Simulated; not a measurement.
CH7ClOSi: single-point calculation

The run: single-point calculation of CH7ClOSi. Method and program: RKS PBE0-D4/def2-TZVPP.

The geometry is the product side of a reaction. The reaction was set up to form Si1–O7 and Cl2–H6 and to break Si1–Cl2 and H6–O7 (atoms counted from 1 in the order of the input); sticks are drawn by distance alone. The geometry comes from this level: PBE0-D4/def2-TZVP.

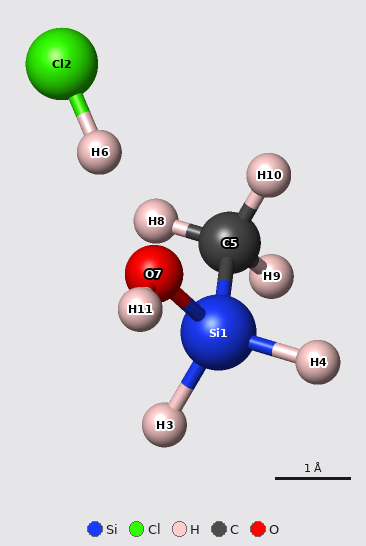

Fig. 1: The structure as given in the input (ball-and-stick view, seen at a tilt; atoms are numbered from 1 in the order of the input). Bond lengths as drawn: Cl–H 1.30 Å, C–H 1.09 Å, C–Si 1.85 Å, H–O 0.96 Å, H–Si 1.49 Å and O–Si 1.67 Å.

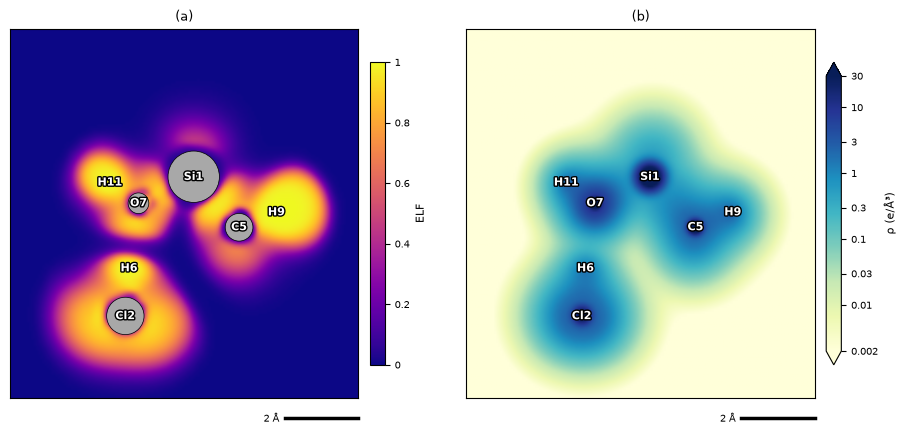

Fig. 2: (a) ELF; (b) electron density on the plane of atoms Si1, O7 and H11. Grey discs, where drawn, cover atomic cores. Atoms in the plane: Si, Cl, C, H and O. C–Si (1.85 Å): ρ is about 1 e/Å³ halfway; the ELF peaks at about 0.95 between the atoms, as expected for localised, shared-pair bonding. O–H (0.96 Å): ρ is about 3.8 e/Å³ halfway, with its minimum of 2.5 e/Å³ about 0.8 Å from O; the ELF climbs to about 1 towards the hydrogen, as it does in any bond to H (a covalent bond by its length).

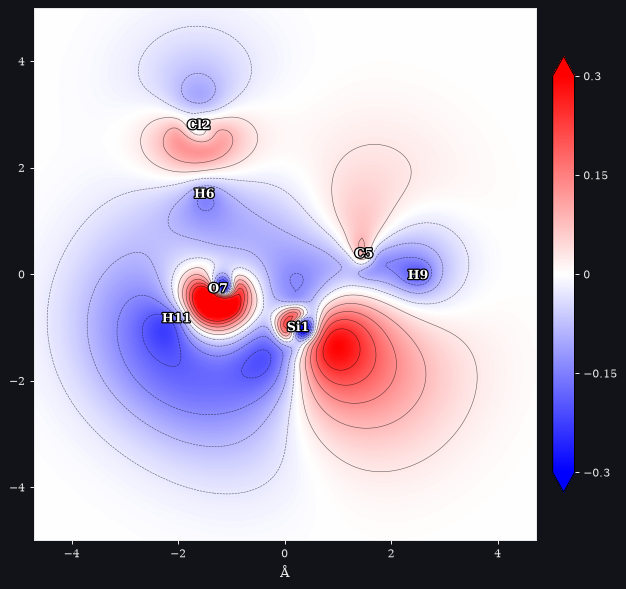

Fig. 3: The LUMO on the plane of atoms Si1, C5 and H9 (values in Å⁻³ᐟ²; the overall sign is arbitrary). Its weight (Hirshfeld) is mainly on Si1 (40 %), H11 (25 %) and O7 (10 %). Its energy is −0.06 eV.

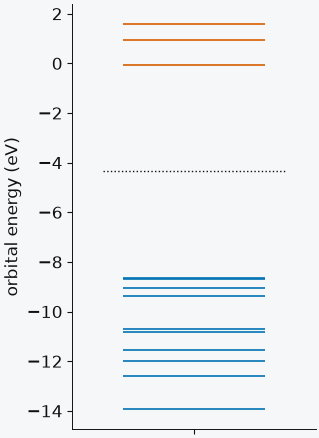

Fig. 4: Orbital energies near the frontier; the dotted line parts filled from empty levels, and levels within 0.02 eV of each other stand side by side. Highest filled −8.64 eV, lowest empty −0.06 eV, 8.58 eV apart.

These pictures come from the run below.

### Input
```yaml
crystal:
  periodic: [false, false, false]
  atoms:
    - {symbol: Si, position_ang: [-1.031236, -0.006360, -0.326859]}
    - {symbol: Cl, position_ang: [2.954788, 1.273655, 0.293430]}
    - {symbol: H, position_ang: [-1.482248, -0.485047, -1.662307]}
    - {symbol: H, position_ang: [-2.236260, 0.394812, 0.449602]}
    - {symbol: C, position_ang: [-0.027141, -1.281156, 0.562336]}
    - {symbol: H, position_ang: [1.702990, 1.341525, -0.062719]}
    - {symbol: O, position_ang: [-0.036248, 1.318968, -0.522431]}
    - {symbol: H, position_ang: [0.858759, -1.552983, -0.015672]}
    - {symbol: H, position_ang: [-0.621994, -2.183648, 0.724550]}
    - {symbol: H, position_ang: [0.303071, -0.908702, 1.534477]}
    - {symbol: H, position_ang: [-0.384478, 2.089036, -0.974406]}
basis:
  gaussian: {orbitals: def2-TZVPP}
hamiltonian: {xc: pbe0, dispersion: d4}
output: {orbitals: {seedname: orbitals}}
```

Launch command:
```bash
dft run in.yaml --threads 4 --pin off --events-out ev --progress --plain --max-ram 9574MiB
```

### Output
```
Functional definition: PBE0
  name "PBE0"
  cite "Adamo & Barone, J. Chem. Phys. 110, 6158 (1999) doi:10.1063/1.478522"
  cite "Perdew, Burke & Ernzerhof, Phys. Rev. Lett. 77, 3865 (1996) doi:10.1103/PhysRevLett.77.3865"
  parent pbe
  parameter a = 0.25
  parameter kappa = 0.804
  parameter beta = 0.06672455060314922
  exchange = (1 - a)*pbe_x(kappa = kappa, mu = beta*pi^2/3) + a*exact_x
  correlation = pbe_c(beta = beta)
1360 factors; their error is unknown
mean field evaluation 1: about -23583.0822 eV, gradient 6.6e1 eV
mean field evaluation 2: about -23575.6702 eV, gradient 8.9e1 eV
mean field evaluation 4: about -23591.1730 eV, gradient 3.9e0 eV
mean field evaluation 8: about -23591.2050 eV, gradient 3.8e-2 eV
mean field evaluation 16: about -23591.2554 eV, gradient 5.5e-5 eV
mean field -23591.25538933 eV, -866.9626448305 hartree, gradient 5.5e-5 eV, S^2 0.000000; 0 other end points of the search recorded, 0 dependent functions left out
reference -23591.25542229 eV, -866.9626460421 hartree; 26, 26 occupied and 218, 218 virtual orbitals, 1360 factors
Total energy: -23591.42099699 eV, -866.9687308000 hartree
```

### Results in brief

- outcome: converged
- total energy: −23591.4210 eV
- mean-field energy: −23591.2554 eV
- dispersion energy: −0.1656 eV
- SCF solution under orbital rotations: stable
- HOMO: −8.64 eV
- LUMO: −0.06 eV
- hardware: 4 threads of Arm Neoverse V1, 23 GiB of memory available, shared host
- wall time: 3.2 s (CPU time 11 s)
- peak memory: 0.58 GiB
